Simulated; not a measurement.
**FeSi2 (P4/mmm): cell relaxations under several functionals, by script**

Aim: cell relaxations under several functionals, for FeSi2 (P4/mmm), run from a script.

All numbers are computed with an electronic-structure code, driven from Python. The levels of theory stand in the script.

### 1 Starting point

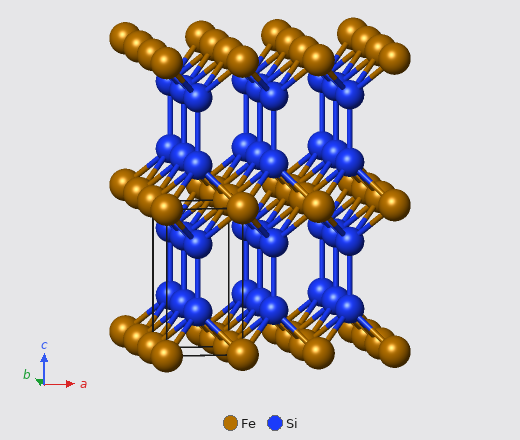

The starting structure, viewed slightly off an axis; iron orange, silicon blue. 3×3×2 cells are drawn. Atoms on cell faces are repeated.

The script holds or builds the structure itself.

### 2 Script

Contents of run_lattice.py:

```python
'''Relaxed cell of FeSi2 under several functionals.'''

import dft as az
from ase import Atoms
import numpy as np

def edges_and_angles(cell):
    cell = np.asarray(cell)
    a, b, c = np.linalg.norm(cell, axis=1)
    cosines = cell[1] @ cell[2] / (b * c), cell[0] @ cell[2] / (a * c), cell[0] @ cell[1] / (a * b)
    return (a, b, c, *np.degrees(np.arccos(cosines)))

atoms = Atoms(
    ['Fe', 'Si', 'Si'],
    scaled_positions=[
        (0.0, 0.0, 0.0),
        (0.5, 0.5, 0.27),
        (0.5, 0.5, 0.73),
    ],
    cell=[
        (2.684, 0.0, 0.0),
        (0.0, 2.684, 0.0),
        (0.0, 0.0, 5.128),
    ],
    pbc=True,
)
atoms.set_initial_magnetic_moments([3.5, 0.0, 0.0])
fesi2 = az.Crystal.from_ase(atoms)

calc = (
    fesi2.calculation()
    .basis(47 * az.Ry, density_ratio=6)
    .kpoints(12, 12, 7, shift=0.5)
    .occupations('Fermi-Dirac', width=0.05)  # the run then minimises F = E - TS
    .spin('collinear')  # two spin channels
    .scf(extra_bands=8, lower_state_search='light')
    .relax(cell=True, force_tolerance=0.1, max_displacement=0.3)  # relax until the tolerances are met
)

levels = [('pbesol', 'd3bj'), ('r2scan', 'd4'), ('blyp', 'd3bj')]
print('level            a       b       c    alpha   beta  gamma  V/atom  steps')
for name, dispersion in levels:
    seen = []
    run = calc.functional(name, dispersion=dispersion).session().plan()
    out = run.execute(on_event=lambda e: seen.append(e) if e['event'] == 'relax_step' else None)
    cell = out.lattice.cell_ang
    label = name if dispersion == 'none' else f'{name}+{dispersion}'
    print('{:13s} {:7.4f} {:7.4f} {:7.4f} {:6.2f} {:6.2f} {:6.2f}'.format(label, *edges_and_angles(cell)), f'{abs(np.linalg.det(cell)) / len(out.lattice.sites):7.3f} {len(seen):5d}')
```

### 3 What the engine is handed

The package turns the script's settings into the engine's input (first run):

```yaml
crystal:
  lattice:
    - [2.684, 0.0, 0.0]
    - [0.0, 2.684, 0.0]
    - [0.0, 0.0, 5.128]
  atoms:
    - { symbol: Fe, position: [0.0, 0.0, 0.0], spin: 3.5 }
    - { symbol: Si, position: [0.5, 0.5, 0.27], spin: 0.0 }
    - { symbol: Si, position: [0.5, 0.5, 0.73], spin: 0.0 }
basis:
  ecutwfc: 639.467576780718
  ecutrho_ratio: 6
kpoints:
  mp_grid:
    grid: [12, 12, 7]
    shift: [0.5, 0.5, 0.5]
hamiltonian:
  xc: pbesol
  dispersion: d3bj
magnetization:
  spin_polarized: true
scf:
  n_extra_bands: 8
  lower_state_search: light
  occupations:
    method: fermi_dirac
    width: 0.05
relax:
  f_tol: 0.1
  max_displacement: 0.3
  cell: {}
```

### 4 The run

Launch:

```bash
$ python run_lattice.py
```

Standard output:

```text
level            a       b       c    alpha   beta  gamma  V/atom  steps
RunWarning: the starting moments were not kept: the SCF closed with an absolute magnetisation of 1.2e-6 μB, where they sum to 3.5 μB in size (1 site). That is at most 0.1 of that sum. Measured as dr2_m measures the in/out step, that magnetisation stands 1.7e-12 eV from none, at or under the dr2_threshold of 1.0e-7 eV: [...]
pbesol+d3bj    2.6500  2.6500  5.0720  90.00  90.00  90.00  11.873     5
r2scan+d4      2.6746  2.6746  5.0904  90.00  90.00  90.00  12.138     6
blyp+d3bj      2.6773  2.6773  5.0713  90.00  90.00  90.00  12.117     5
```

(Warnings from the package without file and line, shortened, repeats left out.)

It took 1.9 min on 1 thread of AMD EPYC 9R45 (Zen 5), shared host; peak memory 0.85 GiB.

### 5 Inputs of later runs

The engine's inputs for the other runs:

Run 2, against run 1:

```diff
@@ -18,2 +18,2 @@
-  xc: pbesol
-  dispersion: d3bj
+  xc: r2scan
+  dispersion: d4
```

Run 3, against run 1:

```diff
@@ -18 +18 @@
-  xc: pbesol
+  xc: blyp
```

A comment line of the script is reworded here; the code is as run.

### 6 Run by run

One row for each of the 3 runs:

```tsv
run	functional	dispersion	energy (eV/atom)	final volume (Å³/atom)	pressure (GPa)	moment (μB/cell)	SCF cycles in all	CPU time (s)
1	pbesol	d3bj	-1898.1890	11.87	0.00	0.00	51	24
2	r2scan	d4	-1921.7169	12.14	0.00	0.15	76	64
3	blyp	d3bj	-1923.4320	12.12	0.05	0.00	55	27
```

Energies are free energies F = E - TS of the smeared occupations. Totals under unlike functionals or potentials can't be compared directly.

### 7 How the relaxation of run 1 went

The steps of the relaxation:

```
step  E - E(step 1) (eV/cell)  largest force component (eV/Å)  pressure (GPa)  volume (Å³)
   1                   0.0000                          0.2594           -6.75        36.94
   2                  -0.0293                          0.0731           -2.39        36.01
   3                  -0.0324                          0.0028            0.19        35.59
   4                  -0.0325                          0.0002            0.00        35.62
   5                  -0.0324                          0.0001            0.00        35.62
```

Step 1 is the start. Step 5 repeats the geometry before it on a plane-wave basis chosen anew for that cell, so its energy need not be comparable with the rows above.

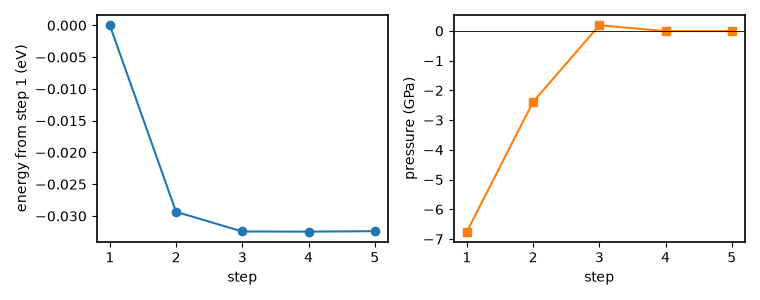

Energy and pressure along the relaxation.

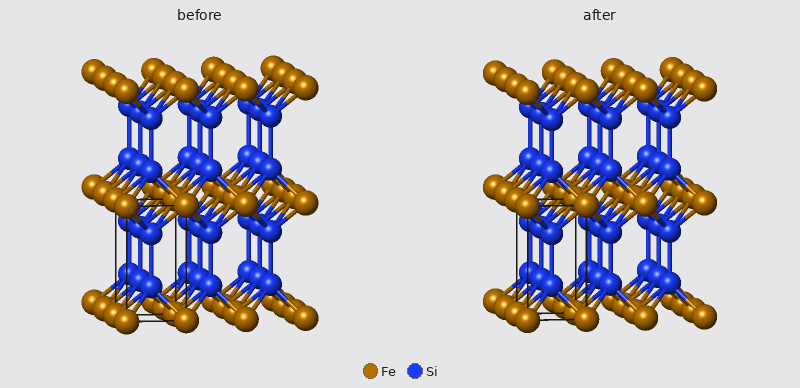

Before and after, at one scale. The change is too small to see at this scale.

|  | before | after | change |
| --- | --- | --- | --- |
| a (Å) | 2.684 | 2.650 | -1.3 % |
| b (Å) | 2.684 | 2.650 | -1.3 % |
| c (Å) | 5.128 | 5.072 | -1.1 % |
| volume (Å³/atom) | 12.31 | 11.87 | -3.6 % |
| shortest distance (Å) | 2.349 | 2.306 | -1.8 % |
| space group (0.01 Å) | P4/mmm | P4/mmm | same |

Forces and stress were held to the start's 16 operations: a distortion of lower symmetry was not tested.

### 8 The relaxation of run 3, step by step

The steps of the relaxation:

| step | E - E(step 1) (eV/cell) | largest force component (eV/Å) | pressure (GPa) | volume (Å³) |
| --- | --- | --- | --- | --- |
| 1 | 0.0000 | 0.6344 | -2.42 | 36.94 |
| 2 | -0.0208 | 0.1029 | -0.57 | 36.47 |
| 3 | -0.0215 | 0.0204 | -0.01 | 36.36 |
| 4 | -0.0215 | 0.0056 | 0.05 | 36.35 |
| 5 | -0.0215 | 0.0056 | 0.05 | 36.35 |

Step 1 is the start. Step 5 repeats the geometry before it on a plane-wave basis chosen anew for that cell, so its energy need not be comparable with the rows above.

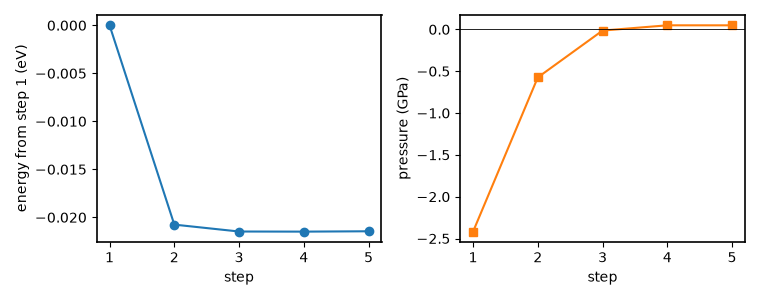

Energy and pressure along the relaxation.

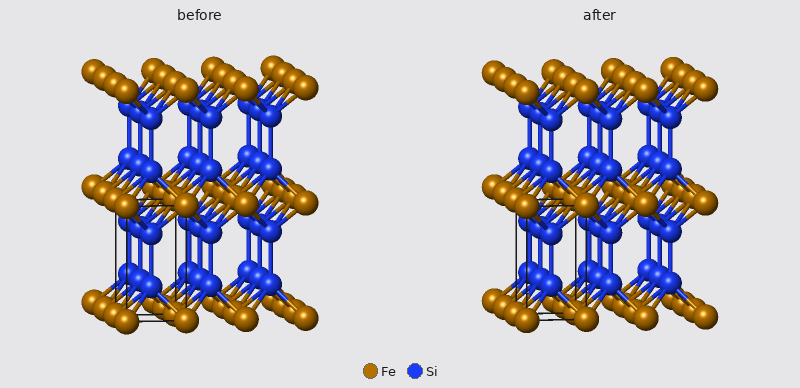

Before and after, at one scale. The change is too small to see at this scale.

|  | before | after | change |
| --- | --- | --- | --- |
| a (Å) | 2.684 | 2.677 | -0.3 % |
| b (Å) | 2.684 | 2.677 | -0.3 % |
| c (Å) | 5.128 | 5.071 | -1.1 % |
| volume (Å³/atom) | 12.31 | 12.12 | -1.6 % |
| shortest distance (Å) | 2.349 | 2.293 | -2.4 % |
| space group (0.01 Å) | P4/mmm | P4/mmm | same |

Forces and stress were held to the start's 16 operations: a distortion of lower symmetry was not tested.

### 9 Outcome

| quantity | value |
| --- | --- |
| runs compared | 3 |
| relaxed volume | 11.87 (pbesol d3bj) to 12.14 Å³/atom (r2scan d4) |

From smallest to largest: PBEsol+D3BJ (11.87 Å³ an atom, -3.6 % against the start), BLYP+D3BJ (12.12 Å³ an atom, -1.6 % against the start) and r2SCAN+D4 (12.14 Å³ an atom, -1.4 % against the start). The spread is 2.2 % in volume. In run 1, over 3 moves the cell shrank by 3.6 % in volume, and the space group stayed P4/mmm. In run 3, over 3 moves the cell shrank by 1.6 % in volume, and the space group stayed P4/mmm. Notes:
- The SCF didn't keep the moments it started from (some shrank, vanished or turned); what is printed is the state reached.
- BLYP and dispersion corrections can be off by several per cent in the lattices of metals, and by several GPa in the pressure at a fixed cell.
- r2SCAN tends to overestimate the moments of itinerant magnets. The starting moments were not kept in at least one run, so it stands on a weaker or other magnetic state than the one typed.
